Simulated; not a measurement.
# The vacancy V_K in KZnF3 (Pm-3m) at charge −1

Wanted: the geometry of V_K at charge −1 in KZnF3 (Pm-3m), and the states that it brings. We take a cell of 40 host atoms with 1 K taken out.

Program: an electronic-structure code. Level of theory: plane-wave PAW DFT, PBEsol; relaxation and single points of a defect supercell at fixed charge in a uniform background. Results are calculated unless marked as measured.

## 1. Set-up

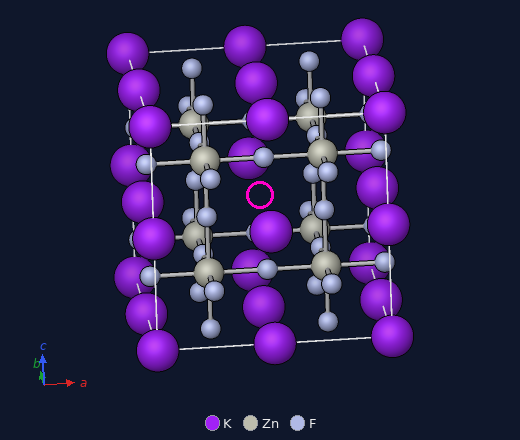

The starting structure, seen slightly off an axis (potassium purple, zinc light grey, fluorine light blue). A ring marks the centre wherever it is empty. Some periodic images of atoms are drawn too.

The cell holds 39 atoms: 7 K, 8 Zn and 24 F. Cell: a = 8.104 Å, b = 8.104 Å, c = 8.104 Å, α = 90.0°, β = 90.0°, γ = 90.0°. It derives from KZnF3 (space group Pm-3m). Nearest the centre at fractional (0.500, 0.500, 0.500): F14 at 2.87 Å, F10 at 2.87 Å, F19 at 2.87 Å, F30 at 2.87 Å, F28 at 2.87 Å, F23 at 2.87 Å, F20 at 2.87 Å, F33 at 2.87 Å. The cell carries charge −1.

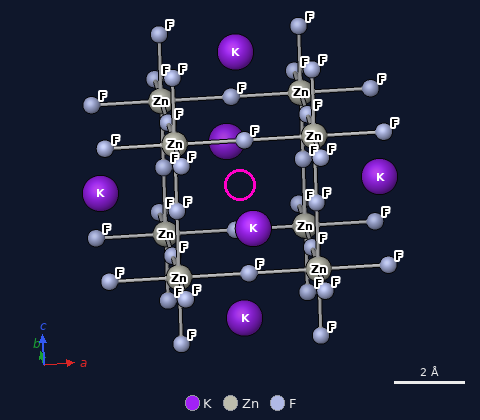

The atoms within 5 Å of the centre. A ring marks the centre wherever it is empty.

As a file:

```xyz
39
Lattice="8.1038 0.0000 0.0000 0.0000 8.1038 0.0000 0.0000 0.0000 8.1038" Properties=species:S:1:pos:R:3 pbc="T T T"
K     0.0000    0.0000    0.0000
Zn    2.0260    2.0260    2.0260
F     0.0000    2.0260    2.0260
F     2.0260    0.0000    2.0260
F     2.0260    2.0260    0.0000
K     0.0000    0.0000    4.0519
Zn    2.0260    2.0260    6.0779
F     0.0000    2.0260    6.0779
F     2.0260    0.0000    6.0779
F     2.0260    2.0260    4.0519
K     0.0000    4.0519    0.0000
Zn    2.0260    6.0779    2.0260
F     0.0000    6.0779    2.0260
F     2.0260    4.0519    2.0260
F     2.0260    6.0779    0.0000
K     0.0000    4.0519    4.0519
Zn    2.0260    6.0779    6.0779
F     0.0000    6.0779    6.0779
F     2.0260    4.0519    6.0779
F     2.0260    6.0779    4.0519
K     4.0519    0.0000    0.0000
Zn    6.0779    2.0260    2.0260
F     4.0519    2.0260    2.0260
F     6.0779    0.0000    2.0260
F     6.0779    2.0260    0.0000
K     4.0519    0.0000    4.0519
Zn    6.0779    2.0260    6.0779
F     4.0519    2.0260    6.0779
F     6.0779    0.0000    6.0779
F     6.0779    2.0260    4.0519
K     4.0519    4.0519    0.0000
Zn    6.0779    6.0779    2.0260
F     4.0519    6.0779    2.0260
F     6.0779    4.0519    2.0260
F     6.0779    6.0779    0.0000
Zn    6.0779    6.0779    6.0779
F     4.0519    6.0779    6.0779
F     6.0779    4.0519    6.0779
F     6.0779    6.0779    4.0519
```

Known beforehand: the electronic dielectric constant, 2.43, and the static one, 9.94, computed on the host (DFPT, PBEsol).

The cell's shortest repeat is 8.1 Å.

## 2. Geometry, PBEsol

Each atom starts 0.05 Å or so off its site in a random direction: a symmetric start keeps its symmetry, and would miss off-centre moves and Jahn–Teller distortions. Forces are taken at the zone centre alone. The cell holds 1 electron more than the neutral one, with a uniform background that keeps it neutral on the whole.

The input, qm1.relax/input.yaml:

```yaml
crystal:
  lattice:
    - [4.0519145, 0.0, 0.0]
    - [0.0, 4.0519145, 0.0]
    - [0.0, 0.0, 4.0519145]
  atoms:
    - { symbol: K, position: [0.0, 0.0, 0.0] }
    - { symbol: Zn, position: [0.5, 0.5, 0.5] }
    - { symbol: F, position: [0.0, 0.5, 0.5] }
    - { symbol: F, position: [0.5, 0.0, 0.5] }
    - { symbol: F, position: [0.5, 0.5, 0.0] }
  supercell: [2, 2, 2]
  defects: [{ vacancy: 35 }]
total_charge: -1
basis:
  ecutwfc: 420
  xc_grid: 2
hamiltonian:
  xc: pbesol
kpoints:
  mp_grid: { grid: [1, 1, 1] }
scf:
  occupations: { method: fixed }
  max_iter: 60
output:
  forces: true
  charged_corrections: { epsilon: 2.43, static_epsilon: 9.94 }
relax:
  f_tol: 0.02
  max_steps: 80
  random_displacement: { amplitude: 0.05, seed: 5015 }
checkpoint:
  write: "../qm1.relax.run"
  compress: false
  write_wavefunctions: true
  write_every: 100000
```

On the command line:

```sh
$ dft run input.yaml --threads 2 --pin off --max-ram 3768MiB --backend cpu --events-out ev --progress --plain --runs-dir out
```

Numbers of over 12 decimals in the logs are rounded to 6 here.

What it wrote:

```text
[... repeated set-up lines and file paths are left out, and long positions are rounded to six places ...]
Engine: dft, aarch64-unknown-linux-gnu
Pseudopotentials: kind: paw
Pseudopotential: K, paw, valence charge 9, recommended cutoff 420 eV (normal), K.paw
Pseudopotential: Zn, paw, valence charge 12, recommended cutoff 420 eV (normal), Zn.paw
Pseudopotential: F, paw, valence charge 7, recommended cutoff 420 eV (normal), F.paw
Functional definition: PBEsol
  exchange = pbesol_x
  correlation = pbesol_c
Crystal: 39 atoms, lattice volume = 532.195 Å³
Basis set: ecut = 420 eV, 10395 PW (Γ), exchange–correlation on 120×120×120 points (8 copies of the dense FFT grid, shifted against one another)
Bands: 203, of which v1, the nominal top of the filled ones, is band 164 counted from 1 (163 counted from 0)
Symmetry: 1 space group operations
k-points: 1
Non-local potential: K, projectors of the file, l = 0: 3, l = 1: 2, l = 2: 2
Non-local potential: Zn, projectors of the file, l = 0: 2, l = 1: 2, l = 2: 3, l = 3: 1
Non-local potential: F, projectors of the file, l = 0: 2, l = 1: 2, l = 2: 1
PAW form: soft (Blöchl's): semilocal exchange-correlation on the pseudo side does not see the compensation charge
PAW frozen core: K, regenerated for the run's functional, and the local potential with it (the file was generated under x = pbe(κ = 0.804, μ = 0.219515), c = pbe(β = 0.066725))
PAW frozen core: Zn, regenerated for the run's functional, and the local potential with it (the file was generated under x = pbe(κ = 0.804, μ = 0.219515), c = pbe(β = 0.066725))
PAW frozen core: F, regenerated for the run's functional, and the local potential with it (the file was generated under x = pbe(κ = 0.804, μ = 0.219515), c = pbe(β = 0.066725))
PAW one-centre angular grid: K, 110 points (default); XC on 64 Gauss nodes
PAW one-centre angular grid: Zn, 590 points (default); XC on 64 Gauss nodes
PAW one-centre angular grid: F, 110 points (default); XC on 64 Gauss nodes
Initial density: superposition of atomic densities (neutral atoms scaled as one to the charged cell's electrons: chi_scale 0, normalization atom), corrected by the library's trained network
Initial wavefunctions: pseudopotential atomic-orbital guess
Functional: x = pbesol(κ = 0.804, μ = 0.123457), c = pbesol(β = 0.046)
SCF iter   1: F=—  HF=-56096.213939 eV  |F-HF|=—  |Δ(HF+E_count)|=         —  Δρ=2.31e-2  dr2=1.64e0  ethr=1.77e-3  ⟨swp⟩=4.0  Hψ=634  notcnv=0  defer=36
preconditioner: auto → Resta (q_TF=auto, 2.517 Å⁻¹)  ε∞=4.0  [insulator: Δε(μ)=3.228 eV  Ē_g=16.890 eV  n_scr=146 (ndim 8)  ℏωp=29.2 eV  f_vac=0.088  ε∞_Penn≈4.0]
SCF iter   2: F=—  HF=-56095.692360 eV  |F-HF|=—  |Δ(HF+E_count)|=   5.22e-1  Δρ=3.35e-3  dr2=4.12e-2  ethr=5.02e-4  ⟨swp⟩=2.0  Hψ=333  notcnv=0  defer=36
SCF iter   3: F=—  HF=-56095.677034 eV  |F-HF|=—  |Δ(HF+E_count)|=   1.53e-2  Δρ=1.96e-3  dr2=1.84e-2  ethr=1.26e-5  ⟨swp⟩=2.0  Hψ=303  notcnv=0  defer=37
SCF iter   4: F=—  HF=-56095.677768 eV  |F-HF|=—  |Δ(HF+E_count)|=   7.34e-4  Δρ=8.75e-4  dr2=3.32e-3  ethr=5.60e-6  ⟨swp⟩=2.0  Hψ=334  notcnv=0  defer=37
SCF iter   5: F=—  HF=-56095.678773 eV  |F-HF|=—  |Δ(HF+E_count)|=   1.00e-3  Δρ=3.09e-4  dr2=5.05e-4  ethr=1.01e-6  ⟨swp⟩=2.0  Hψ=282  notcnv=0  defer=37
SCF iter   6: F=—  HF=-56095.679073 eV  |F-HF|=—  |Δ(HF+E_count)|=   3.00e-4  Δρ=8.49e-5  dr2=5.50e-5  ethr=1.54e-7  ⟨swp⟩=2.0  Hψ=302  notcnv=0  defer=37
SCF iter   7: F=—  HF=-56095.679082 eV  |F-HF|=—  |Δ(HF+E_count)|=   9.34e-6  Δρ=6.09e-5  dr2=1.63e-5  ethr=3.05e-9  ⟨swp⟩=4.0  Hψ=646  notcnv=0
SCF iter   8: F=-56095.679080 eV  HF=-56095.679081 eV  |F-HF|=1.04e-6  |Δ(HF+E_count)|=   1.33e-6  Δρ=2.30e-5  dr2=3.00e-6  ethr=3.05e-9  ⟨swp⟩=4.0  Hψ=638  notcnv=0
SCF 1 converged in 8 iterations: F = -56095.679080 eV  dr2 = 3.00e-6
  greatest PAW one-centre occupation: 0.994 electrons in one spin orbital (limit 2), on the Zn atom at site 6 (counted from 0), in its partial waves of l = 2
relax step   1: F+E_penalty+E_count = -56095.67907981 eV  Δ(F+E_penalty+E_count) = +0.000e0 eV  max|allowed force component| = 1.290e0 eV/Å  Δτ_max = 0.0000 Å  (8 SCF iters, dr2 threshold 1.00e-5 eV, accepted)
[... the SCF cycles and remarks between the steps are left out from here to the last step ...]
relax step   2: F+E_penalty+E_count = -56096.14619610 eV  Δ(F+E_penalty+E_count) = -4.671e-1 eV  max|allowed force component| = 7.091e-1 eV/Å  Δτ_max = 0.1253 Å  (7 SCF iters, dr2 threshold 1.00e-4 eV, accepted)
relax step   3: F+E_penalty+E_count = -56096.35687897 eV  Δ(F+E_penalty+E_count) = -2.107e-1 eV  max|allowed force component| = 1.240e-2 eV/Å  Δτ_max = 0.0859 Å  (7 SCF iters, dr2 threshold 3.14e-5 eV, accepted)
iter 1 solved again at ethr=3.17e-9 eV; its pass at ethr=3.10e-3 eV (dr2=1.04e-5 eV) is discarded
SCF iter   1: F=—  HF=-56096.356417 eV  |F-HF|=—  |Δ(HF+E_count)|=         —  Δρ=3.92e-5  dr2=1.04e-5  ethr=3.17e-9  ⟨swp⟩=1.0  Hψ=507  notcnv=0  defer=35
SCF iter   2: F=—  HF=-56096.356879 eV  |F-HF|=—  |Δ(HF+E_count)|=   4.62e-4  Δρ=2.19e-5  dr2=4.86e-6  ethr=3.17e-9  ⟨swp⟩=3.0  Hψ=309  notcnv=0  defer=35
SCF iter   3: F=—  HF=-56096.356881 eV  |F-HF|=—  |Δ(HF+E_count)|=   2.26e-6  Δρ=2.12e-5  dr2=1.97e-6  ethr=1.48e-9  ⟨swp⟩=2.0  Hψ=297  notcnv=0  defer=35
SCF iter   4: F=—  HF=-56096.356881 eV  |F-HF|=—  |Δ(HF+E_count)|=   2.53e-7  Δρ=3.97e-6  dr2=1.22e-7  ethr=6.00e-10  ⟨swp⟩=2.0  Hψ=310  notcnv=0  defer=35
SCF iter   5: F=-56096.356881 eV  HF=-56096.356881 eV  |F-HF|=2.11e-8  |Δ(HF+E_count)|=   5.11e-8  Δρ=2.67e-6  dr2=3.43e-8  ethr=3.05e-11  ⟨swp⟩=4.0  Hψ=602  notcnv=0
SCF 4 converged in 5 iterations: F = -56096.356881 eV  dr2 = 3.43e-8
relax step   4: F+E_penalty+E_count = -56096.35688121 eV  Δ(F+E_penalty+E_count) = -2.235e-6 eV  max|allowed force component| = 1.238e-2 eV/Å  Δτ_max = 0.0000 Å  (5 SCF iters, accepted)
NSCF: frozen V_eff on 1 k-points
the band table was solved once a step of the walk had ended and its energy, with any forces and stress, was formed, with the checks that follow a solve (902 applications of the Hamiltonian). They found nothing against the state; [...]
SCF converged after 5 iterations
Free energy (F): -56096.356881 eV
Harris-Foulkes:  -56096.356881 eV  (|F-HF|=2.11e-8)
Internal energy: -56096.356881 eV  (E = F + TS)
E sigma→0 (E₀):  -56096.356881 eV
Fermi energy:    3.507879 eV
--- Per-component energies (eV) ---
  E_band       = -1323.186108
  E_kinetic    = 7785.581925
  E_local      = -33399.113610  (includes V_loc(G=0)·N_el)
  E_nonlocal   = 6873.985971
  E_hartree    = 13244.911228
  E_xc         = -3902.715966
  E_vxc        = -3995.922963  (∫ρ·V_xc dr)
  E_paw        = -24380.971822  (= ΣΔE_a)
  E_vpaw       = -5077.573592  (= ΣTr[D̂ρ^β])
  E_aug_tail   = 0.045659  (compensation charges beyond the density's cutoff)
  E_ewald      = -22326.232924
  E_core_change = 8.152659  (= ΣΔE_core)
  E_smearing   = -0.000000  (= −TS)
  E_closure    = 0.000000  (closes the sum)
  E_deformation_potential = -12.853958  (in the stress; not in F)
  Σ components = -56096.356881   (vs F -56096.356881, Δ=0.00e0)
--- Forces (eV/Å), atoms counted from 1 ---
  atom   1  K      0.00636772     0.00559295    -0.00361821
  atom   2  Zn    -0.00155389     0.00168578    -0.00587920
  atom   3  F     -0.00494172    -0.00053761    -0.00122162
  atom   4  F     -0.00551738    -0.00235050     0.00279138
  atom   5  F     -0.00348079     0.00273835     0.00115668
  atom   6  K      0.00000902     0.00173964     0.00293049
  atom   7  Zn     0.00357254    -0.00501087    -0.00055088
  atom   8  F     -0.01017691    -0.00021491     0.00404533
  atom   9  F     -0.00259626     0.00678944     0.00288210
  atom  10  F      0.01037187     0.00572250     0.00273678
  atom  11  K      0.00410410    -0.00169071    -0.00350797
  atom  12  Zn     0.00597094    -0.00399548    -0.00197801
  atom  13  F     -0.00751168     0.00637322    -0.00259414
  atom  14  F     -0.00162338     0.00056879     0.00476173
  atom  15  F     -0.00009098    -0.00004478     0.00709674
  atom  16  K      0.00286469    -0.00087875     0.00258500
  atom  17  Zn     0.00560906    -0.00953960     0.00051366
  atom  18  F      0.00305468     0.00739464     0.00003184
  atom  19  F      0.00788278     0.00203520    -0.00656213
  atom  20  F      0.00955881    -0.00524039     0.00065089
  atom  21  K     -0.00663785    -0.00378471     0.00648020
  atom  22  Zn    -0.00147401    -0.00159871    -0.00113424
  atom  23  F      0.00948161     0.00519189     0.00523438
  atom  24  F      0.00133292     0.00375204    -0.00306713
  atom  25  F     -0.00001638    -0.00214462    -0.00093230
  atom  26  K     -0.00033388    -0.00605807     0.00101171
  atom  27  Zn     0.01025703     0.00480991     0.00312131
  atom  28  F      0.00594836     0.00238062    -0.01237813
  atom  29  F     -0.00412029    -0.00262306     0.00720560
  atom  30  F     -0.00271007     0.00114333    -0.00784595
  atom  31  K     -0.00298932     0.00306594    -0.00059209
  atom  32  Zn     0.00203459    -0.00373608    -0.00396915
  atom  33  F     -0.00568515    -0.00199791     0.00269074
  atom  34  F     -0.00283065     0.00061257     0.00533563
  atom  35  F      0.00087228     0.00518509     0.00328188
  atom  36  Zn    -0.00132060    -0.00385464    -0.00525452
  atom  37  F     -0.00753769    -0.00457654    -0.00976591
  atom  38  F     -0.00845393    -0.00212949    -0.00133953
  atom  39  F     -0.00766777    -0.00474625     0.00563450
  max |Σ_I F_I| component: 2.82e-5 eV/Å
--- Charged-cell corrections in eV (Makov–Payne, q = -1.000 e, ε = 9.940) ---
  F (periodic)     = -56096.356881  (uncorrected; the corrections below are reported, never added to it)
  E_corr1          = +0.253600  (monopole, q²α_M/2εL)
  F Makov-Payne    = -56096.103281  (F + E_corr1; no measured alignment; for a localised charge, not one spread in a band: unchecked)
  no potential alignment in this run, which stands beside a crystal: run the host's input off dft write-host-input, and read the two finished runs by dft place-levels (neither reads a slab, a wire or a sheet, whose cell leaves a vacuum)
--- Band table (eV) ---
  k-point 0: bands = ["-23.4618", "-23.4552", "-23.4527", "-23.3483", [... 195 left out ...] "14.6119", "14.6128", "14.6135", "14.8711"]
--- Relaxed structure (4 steps of the walk, 4 accepted, 0 SCFs on fresh bases) ---
  F+E_penalty+E_count = -56096.35688121 eV   max|allowed force component| = 1.238e-2 eV/Å
  atoms:
    - { symbol: K, position: [-0.000279, -0.001085, -3.838820350215254e-5] }
    - { symbol: Zn, position: [0.252447, 0.251705, 0.252250] }
    - { symbol: F, position: [1.352683666243316e-5, 0.248851, 0.249142] }
    - { symbol: F, position: [0.248437, -0.000736, 0.248860] }
    - { symbol: F, position: [0.248312, 0.247374, -0.000191] }
    - { symbol: K, position: [-3.854222033684548e-6, -0.000656, 0.499654] }
    - { symbol: Zn, position: [0.252138, 0.251882, 0.747428] }
    - { symbol: F, position: [2.1472430298227935e-6, 0.247744, 0.750445] }
    - { symbol: F, position: [0.249316, -0.000785, 0.750178] }
    - { symbol: F, position: [0.241622, 0.241245, 0.499768] }
    - { symbol: K, position: [-0.000187, 0.499353, 6.531505032261544e-5] }
    - { symbol: Zn, position: [0.252523, 0.746898, 0.252172] }
    - { symbol: F, position: [0.000159, 0.749328, 0.248303] }
    - { symbol: F, position: [0.242904, 0.499274, 0.240728] }
    - { symbol: F, position: [0.249097, 0.751058, -0.000367] }
    - { symbol: K, position: [-0.000208, 0.499381, 0.499702] }
    - { symbol: Zn, position: [0.252367, 0.747008, 0.747294] }
    - { symbol: F, position: [-0.000145, 0.750535, 0.751405] }
    - { symbol: F, position: [0.241111, 0.499405, 0.758686] }
    - { symbol: F, position: [0.240938, 0.757289, 0.499750] }
    - { symbol: K, position: [0.500274, -0.000615, -0.000677] }
    - { symbol: Zn, position: [0.747512, 0.251751, 0.252288] }
    - { symbol: F, position: [0.499918, 0.240109, 0.241082] }
    - { symbol: F, position: [0.751965, -0.000732, 0.248937] }
    - { symbol: F, position: [0.751591, 0.247870, -0.000186] }
    - { symbol: K, position: [0.499882, -0.000183, 0.499684] }
    - { symbol: Zn, position: [0.747329, 0.251797, 0.747349] }
    - { symbol: F, position: [0.499718, 0.241536, 0.759156] }
    - { symbol: F, position: [0.750998, -0.000558, 0.750314] }
    - { symbol: F, position: [0.757617, 0.241342, 0.499887] }
    - { symbol: K, position: [0.500056, 0.499180, -0.000168] }
    - { symbol: Zn, position: [0.747543, 0.746855, 0.252318] }
    - { symbol: F, position: [0.500127, 0.758326, 0.241858] }
    - { symbol: F, position: [0.757556, 0.499240, 0.241058] }
    - { symbol: F, position: [0.750957, 0.750561, -0.000194] }
    - { symbol: Zn, position: [0.747608, 0.746900, 0.747340] }
    - { symbol: F, position: [0.500186, 0.757429, 0.758142] }
    - { symbol: F, position: [0.758848, 0.499288, 0.758146] }
    - { symbol: F, position: [0.758987, 0.757484, 0.499699] }
```

It took 18 s on 2 threads of Arm Neoverse V2, shared host; peak memory 0.68 GiB; 34 s of CPU time.

The steps of the relaxation:

```
step  energy less that of the first step (eV)  largest force component (eV/Å)
   1                                   0.0000                          1.2903
   2                                  -0.4671                          0.7091
   3                                  -0.6778                          0.0124
   4                                  -0.6778                          0.0124
```

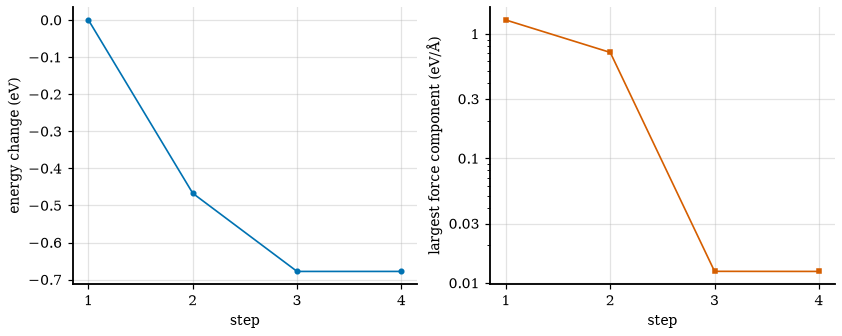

Energy and largest force along the relaxation.

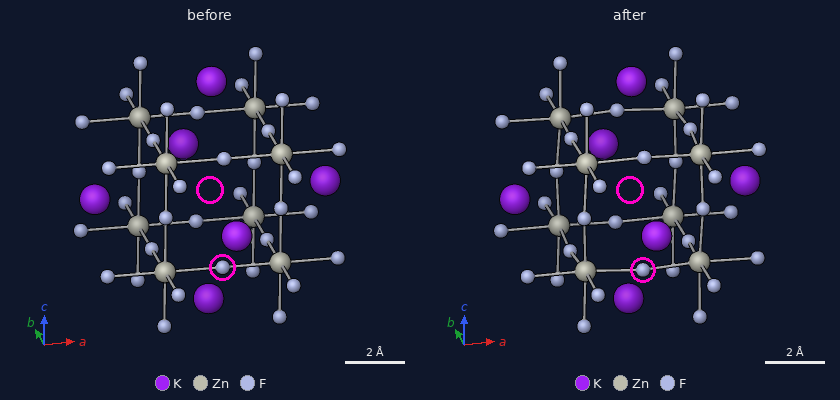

Before and after: the atoms that start within 5 Å of the centre. F23, which moves most, is ringed if it is among them. A ring with no atom in it marks the empty centre.

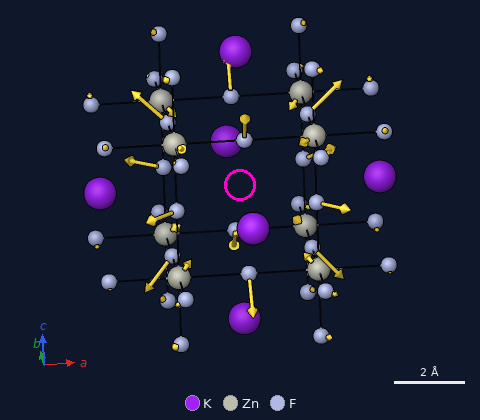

Displacements in the relaxation from the typed sites near the centre, exaggerated, the mean shift taken out; the longest in the cell stands for 0.10 Å. A ring marks the centre wherever it is empty.

The atoms that moved most (Å, from the sites as typed, ahead of the random displacement, the mean shift of all atoms taken out):

```csv
atom,dx,dy,dz,length
F23,-0.001,-0.074,-0.070,0.103
F19,-0.072,0.001,0.072,0.102
F38,0.072,0.000,0.068,0.099
F28,-0.002,-0.063,0.076,0.099
F39,0.073,0.066,-0.001,0.099
F20,-0.073,0.065,0.000,0.098
F33,0.001,0.073,-0.064,0.097
F37,0.002,0.066,0.068,0.095
```

The relaxed structure:

```xyz
39
Lattice="8.1038 0.0000 0.0000 0.0000 8.1038 0.0000 0.0000 0.0000 8.1038" Properties=species:S:1:pos:R:3 pbc="T T T"
K    -0.0023   -0.0088   -0.0003
Zn    2.0458    2.0398    2.0442
F     0.0001    2.0166    2.0190
F     2.0133   -0.0060    2.0167
F     2.0123    2.0047   -0.0015
K     0.0000   -0.0053    4.0491
Zn    2.0433    2.0412    6.0570
F     0.0000    2.0077    6.0815
F     2.0204   -0.0064    6.0793
F     1.9581    1.9550    4.0500
K    -0.0015    4.0467    0.0005
Zn    2.0464    6.0527    2.0436
F     0.0013    6.0724    2.0122
F     1.9684    4.0460    1.9508
F     2.0186    6.0864   -0.0030
K    -0.0017    4.0469    4.0495
Zn    2.0451    6.0536    6.0559
F    -0.0012    6.0822    6.0893
F     1.9539    4.0471    6.1483
F     1.9525    6.1369    4.0499
K     4.0541   -0.0050   -0.0055
Zn    6.0577    2.0402    2.0445
F     4.0512    1.9458    1.9537
F     6.0938   -0.0059    2.0173
F     6.0908    2.0087   -0.0015
K     4.0510   -0.0015    4.0494
Zn    6.0562    2.0405    6.0564
F     4.0496    1.9574    6.1521
F     6.0860   -0.0045    6.0804
F     6.1396    1.9558    4.0510
K     4.0524    4.0453   -0.0014
Zn    6.0580    6.0524    2.0447
F     4.0529    6.1453    1.9600
F     6.1391    4.0458    1.9535
F     6.0856    6.0824   -0.0016
Zn    6.0585    6.0527    6.0563
F     4.0534    6.1381    6.1439
F     6.1496    4.0461    6.1439
F     6.1507    6.1385    4.0495
```

The largest force component ends at 0.0124 eV/Å, within the tolerance of 0.02 eV/Å. The energy fell by 0.68 eV, counted from the randomly displaced start.

Neighbours of the ideal centre at the end:

```csv
atom,distance (Å)
F37,2.954
F30,2.958
F20,2.959
F14,2.959
F33,2.960
F39,2.960
F34,2.960
F38,2.963
F10,2.963
F19,2.966
F28,2.966
F23,2.973
```

[end of part 1 of 2]

[Logs are printed without paths, hosts, clocks, repeated set-up lines and the standing remarks that a program may print on its own settings, such as how far it seeks lower states.]

[Hosts, paths, dates, database ids (printed as entryN), source tags and the programs' standing remarks are cut or masked in the printed files.]

[A defect's name tells the site on which it was built; relaxed atoms can leave that site.]

[For some hosts the program warned that the k-mesh of the response run may be too coarse for force constants and the static dielectric constant; such warnings are not shown here.]
